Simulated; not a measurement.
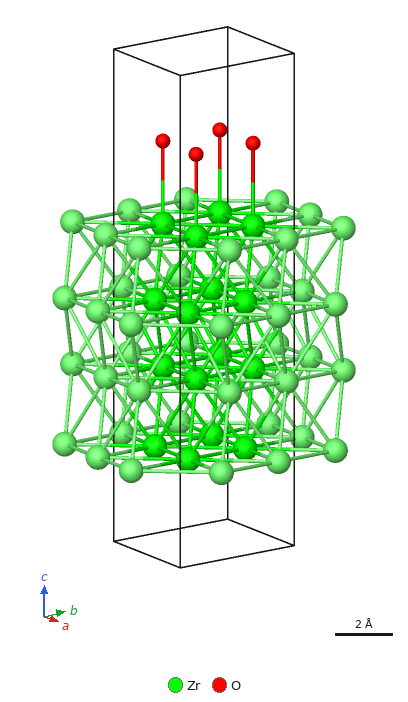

Fig. 1: The input geometry (ball-and-stick view of the 2 × 2 repeat of the cell, with the vacuum cut short, seen slightly off an axis; neighbours outside the cell are drawn fainter).

**Run report: Zr$_{4}$O, single-point calculation (part 1 of 2)**

Zr$_{4}$O (slab, 5 atoms in the cell), computed with DFT PBE, scalar-relativistic, plane waves, PAW, spin-polarised.

The structure derives from an entry of the Crystallography Open Database. Figures and captions count atoms from 1; the log counts them from 0 in places.

Input
```yaml
crystal:
  lattice:
    - [3.2327898571, 0.0, 0.0]
    - [-1.6163949286, 2.7996781414, 0.0]
    - [0.0, 0.0, 24.6820671913]
  atoms:
    - { symbol: Zr, position: [0.6666666667, 0.3333333333, 0.1620609801] }
    - { symbol: Zr, position: [0.3333333333, 0.6666666667, 0.2667750558] }
    - { symbol: Zr, position: [0.6666666667, 0.3333333333, 0.3743912263] }
    - { symbol: Zr, position: [0.3333333333, 0.6666666667, 0.4733018147] }
    - { symbol: O, position: [0.3333333333, 0.6666666667, 0.5936320924], spin: 2.0 }
basis:
  ecutwfc: 420
kpoints:
  mp_grid: { grid: [9, 9, 1] }
hamiltonian:
  xc: pbe
scf:
  occupations: { method: gaussian, width: 0.1 }
output:
  forces: true
  eigenvalues: true
  populations: true
  write_density: true
  write_potential: true
  elf: true
  volumetric_format: npy
magnetization:
  spin_polarized: true
efield:
  axis: 3
  dipole_correction: true
  ramp_width: 0.04
```

Run on 1 thread of Arm Neoverse V2, 24 GiB of memory available, shared host.

Launched with:
```bash
dft run input.yaml --threads 1 --pin off --max-ram 3072MiB --backend cpu --events-out ev --progress --plain --runs-dir out
```

The program's output
```
Engine: dft, aarch64-unknown-linux-gnu
Pseudopotentials: kind: paw
Pseudopotential: Zr, paw, valence charge 12, recommended cutoff 420 eV (normal), Zr.paw
Pseudopotential: O, paw, valence charge 6, recommended cutoff 420 eV (normal), O.paw
Functional definition: PBE
  parameter kappa = 0.804
  parameter beta = 0.06672455060314922
  exchange = pbe_x(kappa = kappa, mu = beta*pi^2/3)
  correlation = pbe_c(beta = beta)
Crystal: 5 atoms, lattice volume = 223.392 Å³
Basis set: ecut = 420 eV, 4463 PW (Γ), exchange–correlation on 48×48×360 points (8 copies of the dense FFT grid, shifted against one another)
Bands: 34, of which v1, the nominal top of the filled ones, is band 27 counted from 1 (26 counted from 0)
Symmetry: 6 space group operations
k-points: 12 of 81 (time reversal used)
Non-local potential: Zr, projectors of the file, l = 0: 3, l = 1: 2, l = 2: 2, l = 3: 2
Non-local potential: O, projectors of the file, l = 0: 2, l = 1: 2, l = 2: 1
PAW form: soft (Blöchl's): semilocal exchange-correlation on the pseudo side does not see the compensation charge
PAW one-centre angular grid: Zr, 590 points (default); XC on 64 Gauss nodes
PAW one-centre angular grid: O, 110 points (default); XC on 64 Gauss nodes
Initial density: superposition of atomic densities (neutral atoms: chi_scale 0, normalization atom)
Starting moments: Σ|m| = 2 μB on 1 of 5 sites
Initial wavefunctions: pseudopotential atomic-orbital guess
Functional: x = pbe(κ = 0.804, μ = 0.2195149727645171), c = pbe(β = 0.06672455060314922)
SCF iter   1: F=—  HF=-17298.755111 eV  |F-HF|=—  |Δ(HF+E_count)|=         —  Δρ=2.06e-2 (↑1.68e-2 ↓2.06e-2)  dr2=3.88e1  dr2_m=1.10e-1  M=1.541 μB ∫|m|=1.761 μB  β_m=1.00  ethr=3.10e-3  p=-0.000 e·Å  D=-7.63e-7 V/Å  ΔV_dip=0.00 eV  dr2_dipole=5.75e0  V_vac-E_F(+/−)=7.32/7.32 eV  ⟨swp⟩=7.7  Hψ=3789  notcnv=0
Mixer restart at iter 1: flushing history
efield: sawtooth ramp at fractional position 0.8578 (placed from the atoms, in the widest stretch of the axis that holds none; the zero of the levels goes with the place), width 0.0400; the density the first Hamiltonian is built on has a dipole p = -0.000 e·Å; the dipole correction subtracts the counter field D = -7.63e-7 V/Å, which shifts the + side's vacuum level by +0.00 eV against the − side's; the planar-averaged density in the ramp window peaks in size at 2.1e-6 e/Å³
preconditioner: auto → LDOS  [metal: Δε(μ)=0.018 eV  Ē_g=2.771 eV  σ=0.100 eV  W_gap=0.10  n_scr=16 (ndim 8)  ℏωp=11.1 eV  f_vac=0.430  D(μ)=7.07/eV (n_scr^D=60)]
spin=Collinear: LDOS preconditioning applied to the charge; magnetization (m = ρ↑ − ρ↓) channel mixes plain (no charge-response kernel on spin).
SCF iter   2: F=—  HF=-17297.403203 eV  |F-HF|=—  |Δ(HF+E_count)|=    1.35e0  Δρ=1.56e-2 (↑1.10e-2 ↓1.56e-2)  dr2=1.36e1  dr2_m=4.16e-2  M=1.379 μB ∫|m|=1.720 μB  β_m=0.55  ethr=3.10e-3  p=-0.082 e·Å  D=-6.67e-2 V/Å  ΔV_dip=1.65 eV  dr2_dipole=3.72e0  V_vac-E_F(+/−)=7.47/5.82 eV  ⟨swp⟩=2.0  Hψ=1353  notcnv=0  defer=26
density mixer auto → msr1: a metal under ldos (density of states about μ 2.43 of a free-electron gas's, 16 screened modes)
SCF iter   3: F=—  HF=-17296.767350 eV  |F-HF|=—  |Δ(HF+E_count)|=   6.36e-1  Δρ=8.18e-3 (↑6.19e-3 ↓8.18e-3)  dr2=3.59e0  dr2_m=6.01e-2  M=1.377 μB ∫|m|=1.933 μB  β_m=0.56  ethr=3.10e-3  p=-0.258 e·Å  D=-2.09e-1 V/Å  ΔV_dip=5.16 eV  dr2_dipole=2.16e0  V_vac-E_F(+/−)=8.42/3.27 eV  ⟨swp⟩=3.8  Hψ=1812  notcnv=0  defer=28
SCF iter   4: F=—  HF=-17296.758071 eV  |F-HF|=—  |Δ(HF+E_count)|=   9.28e-3  Δρ=4.34e-3 (↑3.12e-3 ↓4.34e-3)  dr2=2.73e-1  dr2_m=1.83e-2  M=1.435 μB ∫|m|=1.957 μB  β_m=0.78  ethr=3.10e-3  p=-0.232 e·Å  D=-1.88e-1 V/Å  ΔV_dip=4.63 eV  dr2_dipole=2.25e-1  V_vac-E_F(+/−)=8.51/3.89 eV  ⟨swp⟩=1.8  Hψ=1037  notcnv=0  defer=21
SCF iter   5: F=—  HF=-17296.778763 eV  |F-HF|=—  |Δ(HF+E_count)|=   2.07e-2  Δρ=9.53e-4 (↑9.53e-4 ↓8.22e-4)  dr2=8.46e-2  dr2_m=2.32e-4  M=1.451 μB ∫|m|=1.993 μB  β_m=0.75  ethr=5.05e-4  p=-0.218 e·Å  D=-1.77e-1 V/Å  ΔV_dip=4.37 eV  dr2_dipole=5.73e-2  V_vac-E_F(+/−)=8.42/4.06 eV  ⟨swp⟩=2.0  Hψ=1029  notcnv=0  defer=24
SCF iter   6: F=—  HF=-17296.777889 eV  |F-HF|=—  |Δ(HF+E_count)|=   8.74e-4  Δρ=7.68e-4 (↑7.56e-4 ↓7.68e-4)  dr2=5.55e-2  dr2_m=3.02e-4  M=1.468 μB ∫|m|=2.016 μB  β_m=0.66  ethr=1.57e-4  p=-0.218 e·Å  D=-1.77e-1 V/Å  ΔV_dip=4.37 eV  dr2_dipole=3.98e-2  V_vac-E_F(+/−)=8.42/4.06 eV  ⟨swp⟩=1.8  Hψ=1042  notcnv=0  defer=24
SCF iter   7: F=—  HF=-17296.777696 eV  |F-HF|=—  |Δ(HF+E_count)|=   1.92e-4  Δρ=3.76e-4 (↑3.74e-4 ↓3.76e-4)  dr2=1.53e-2  dr2_m=1.06e-4  M=1.482 μB ∫|m|=2.029 μB  β_m=0.69  ethr=1.03e-4  p=-0.216 e·Å  D=-1.75e-1 V/Å  ΔV_dip=4.33 eV  dr2_dipole=1.17e-2  V_vac-E_F(+/−)=8.43/4.10 eV  ⟨swp⟩=1.2  Hψ=821  notcnv=0  defer=24
SCF iter   8: F=—  HF=-17296.778051 eV  |F-HF|=—  |Δ(HF+E_count)|=   3.55e-4  Δρ=2.03e-4 (↑1.47e-4 ↓2.03e-4)  dr2=1.04e-3  dr2_m=5.35e-5  M=1.522 μB ∫|m|=2.064 μB  β_m=0.85  ethr=2.83e-5  p=-0.212 e·Å  D=-1.72e-1 V/Å  ΔV_dip=4.25 eV  dr2_dipole=8.04e-4  V_vac-E_F(+/−)=8.40/4.15 eV  ⟨swp⟩=1.9  Hψ=917  notcnv=0  defer=24
SCF iter   9: F=—  HF=-17296.778400 eV  |F-HF|=—  |Δ(HF+E_count)|=   3.49e-4  Δρ=2.18e-4 (↑2.18e-4 ↓1.64e-4)  dr2=2.57e-4  dr2_m=6.95e-5  M=1.561 μB ∫|m|=2.103 μB  β_m=0.92  ethr=1.93e-6  p=-0.214 e·Å  D=-1.74e-1 V/Å  ΔV_dip=4.29 eV  dr2_dipole=1.43e-4  V_vac-E_F(+/−)=8.41/4.13 eV  ⟨swp⟩=2.1  Hψ=1088  notcnv=0  defer=24
SCF iter  10: F=—  HF=-17296.779369 eV  |F-HF|=—  |Δ(HF+E_count)|=   9.69e-4  Δρ=2.40e-4 (↑2.40e-4 ↓1.86e-4)  dr2=8.47e-4  dr2_m=6.77e-5  M=1.641 μB ∫|m|=2.184 μB  β_m=0.32  ethr=4.75e-7  p=-0.215 e·Å  D=-1.74e-1 V/Å  ΔV_dip=4.29 eV  dr2_dipole=2.76e-4  V_vac-E_F(+/−)=8.41/4.12 eV  ⟨swp⟩=3.0  Hψ=1522  notcnv=0  defer=24  recentre
SCF iter  11: F=—  HF=-17296.779224 eV  |F-HF|=—  |Δ(HF+E_count)|=   1.45e-4  Δρ=2.01e-4 (↑2.01e-4 ↓1.66e-4)  dr2=1.11e-4  dr2_m=6.59e-5  M=1.632 μB ∫|m|=2.175 μB  β_m=0.78  ethr=4.75e-7  p=-0.214 e·Å  D=-1.74e-1 V/Å  ΔV_dip=4.28 eV  dr2_dipole=3.12e-5  V_vac-E_F(+/−)=8.41/4.13 eV  ⟨swp⟩=2.0  Hψ=1361  notcnv=0  defer=24
SCF iter  12: F=-17296.777782 eV  HF=-17296.780597 eV  |F-HF|=2.81e-3  |Δ(HF+E_count)|=   1.37e-3  Δρ=1.53e-4 (↑1.53e-4 ↓1.14e-4)  dr2=1.76e-3  dr2_m=2.04e-5  M=1.769 μB ∫|m|=2.331 μB  β_m=0.23  ethr=2.05e-7  p=-0.215 e·Å  D=-1.74e-1 V/Å  ΔV_dip=4.29 eV  dr2_dipole=1.14e-3  V_vac-E_F(+/−)=8.42/4.13 eV  ⟨swp⟩=3.8  Hψ=1750  notcnv=0  defer=24  recentre
SCF iter  13: F=-17296.780174 eV  HF=-17296.780187 eV  |F-HF|=1.37e-5  |Δ(HF+E_count)|=   4.09e-4  Δρ=1.46e-4 (↑1.46e-4 ↓1.23e-4)  dr2=7.93e-5  dr2_m=3.47e-5  M=1.713 μB ∫|m|=2.267 μB  β_m=0.32  ethr=2.05e-7  p=-0.214 e·Å  D=-1.73e-1 V/Å  ΔV_dip=4.28 eV  dr2_dipole=2.65e-5  V_vac-E_F(+/−)=8.41/4.13 eV  ⟨swp⟩=3.0  Hψ=1606  notcnv=0  defer=24
SCF iter  14: F=-17296.775418 eV  HF=-17296.779573 eV  |F-HF|=4.15e-3  |Δ(HF+E_count)|=   6.15e-4  Δρ=3.54e-4 (↑2.42e-4 ↓3.54e-4)  dr2=2.94e-3  dr2_m=1.67e-4  M=1.864 μB ∫|m|=2.475 μB  β_m=0.83  ethr=1.47e-7  p=-0.214 e·Å  D=-1.73e-1 V/Å  ΔV_dip=4.28 eV  dr2_dipole=1.62e-3  V_vac-E_F(+/−)=8.42/4.14 eV  ⟨swp⟩=4.2  Hψ=1887  notcnv=0  defer=24  recentre
SCF iter  15: F=-17296.780620 eV  HF=-17296.780647 eV  |F-HF|=2.75e-5  |Δ(HF+E_count)|=   1.07e-3  Δρ=4.61e-5 (↑4.43e-5 ↓4.61e-5)  dr2=2.90e-5  dr2_m=3.13e-6  M=1.772 μB ∫|m|=2.348 μB  β_m=0.92  ethr=1.47e-7  p=-0.214 e·Å  D=-1.73e-1 V/Å  ΔV_dip=4.28 eV  dr2_dipole=1.08e-5  V_vac-E_F(+/−)=8.41/4.13 eV  ⟨swp⟩=3.7  Hψ=1754  notcnv=0  defer=23
SCF iter  16: F=-17296.780629 eV  HF=-17296.780659 eV  |F-HF|=3.05e-5  |Δ(HF+E_count)|=   1.19e-5  Δρ=3.76e-5 (↑1.90e-5 ↓3.76e-5)  dr2=1.76e-5  dr2_m=1.24e-6  M=1.771 μB ∫|m|=2.353 μB  β_m=0.82  ethr=5.37e-8  p=-0.214 e·Å  D=-1.74e-1 V/Å  ΔV_dip=4.28 eV  dr2_dipole=1.76e-5  V_vac-E_F(+/−)=8.41/4.12 eV  ⟨swp⟩=2.3  Hψ=1129  notcnv=0  defer=23
SCF iter  17: F=-17296.780657 eV  HF=-17296.780666 eV  |F-HF|=8.99e-6  |Δ(HF+E_count)|=   6.80e-6  Δρ=1.34e-5 (↑1.28e-5 ↓1.34e-5)  dr2=4.73e-6  dr2_m=2.42e-7  M=1.776 μB ∫|m|=2.360 μB  β_m=0.85  ethr=3.26e-8  p=-0.214 e·Å  D=-1.74e-1 V/Å  ΔV_dip=4.29 eV  dr2_dipole=4.95e-6  V_vac-E_F(+/−)=8.41/4.12 eV  ⟨swp⟩=2.7  Hψ=1196  notcnv=0  defer=23
SCF iter  18: F=-17296.780660 eV  HF=-17296.780664 eV  |F-HF|=4.08e-6  |Δ(HF+E_count)|=   2.33e-6  Δρ=1.50e-5 (↑1.23e-5 ↓1.50e-5)  dr2=3.47e-6  dr2_m=3.45e-7  M=1.783 μB ∫|m|=2.371 μB  β_m=0.81  ethr=8.76e-9  p=-0.215 e·Å  D=-1.74e-1 V/Å  ΔV_dip=4.29 eV  dr2_dipole=1.47e-6  V_vac-E_F(+/−)=8.41/4.12 eV  ⟨swp⟩=3.0  Hψ=1562  notcnv=0  defer=23
SCF iter  19: F=-17296.780664 eV  HF=-17296.780665 eV  |F-HF|=1.13e-6  |Δ(HF+E_count)|=   1.77e-6  Δρ=9.44e-6 (↑7.90e-6 ↓9.44e-6)  dr2=1.07e-6  dr2_m=1.43e-7  M=1.781 μB ∫|m|=2.369 μB  β_m=0.90  ethr=6.43e-9  p=-0.215 e·Å  D=-1.74e-1 V/Å  ΔV_dip=4.29 eV  dr2_dipole=3.97e-7  V_vac-E_F(+/−)=8.41/4.12 eV  ⟨swp⟩=2.0  Hψ=1054  notcnv=0  defer=23
SCF iter  20: F=-17296.780666 eV  HF=-17296.780667 eV  |F-HF|=1.98e-7  |Δ(HF+E_count)|=   1.18e-6  Δρ=2.96e-6 (↑1.39e-6 ↓2.96e-6)  dr2=1.45e-7  dr2_m=7.28e-9  M=1.778 μB ∫|m|=2.365 μB  β_m=0.86  ethr=1.98e-9  p=-0.215 e·Å  D=-1.74e-1 V/Å  ΔV_dip=4.29 eV  dr2_dipole=7.24e-8  V_vac-E_F(+/−)=8.41/4.12 eV  ⟨swp⟩=2.8  Hψ=1398  notcnv=0  defer=23
SCF iter  21: F=-17296.780666 eV  HF=-17296.780667 eV  |F-HF|=1.41e-7  |Δ(HF+E_count)|=   3.66e-9  Δρ=1.89e-6 (↑1.15e-6 ↓1.89e-6)  dr2=8.63e-8  dr2_m=3.92e-9  M=1.778 μB ∫|m|=2.364 μB  ethr=1.85e-10  p=-0.215 e·Å  D=-1.74e-1 V/Å  ΔV_dip=4.29 eV  dr2_dipole=6.37e-8  V_vac-E_F(+/−)=8.41/4.12 eV  ⟨swp⟩=15.8  Hψ=6407  notcnv=0
SCF 1 converged in 21 iterations: F = -17296.780666 eV  dr2 = 8.63e-8
  greatest PAW one-centre occupation: 0.996 electrons in one spin orbital (limit 2), on the Zr atom at site 0 (counted from 0), in its partial waves of l = 0
```

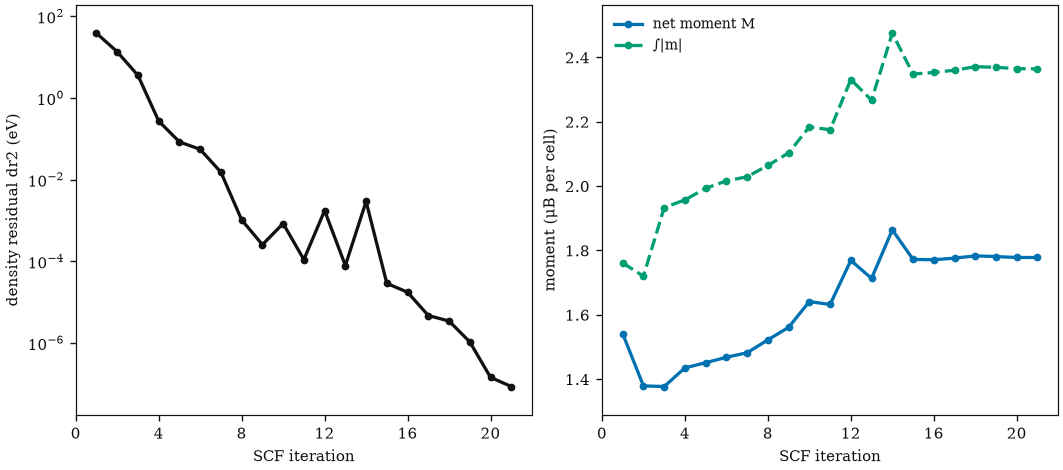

Fig. 2: Convergence of the self-consistent field: density residual dr2 and magnetic moment against the SCF iteration. The residual falls unevenly and jumps up by a factor of two or more 3 times on the way down. The net moment goes from 1.5 to 1.8 μB per cell.

Timing: the PBE single point behind this (5 atoms in its input) needed 37 s on one thread of Arm Neoverse V2. The machine was shared, so the time is rough. The program was a development build.
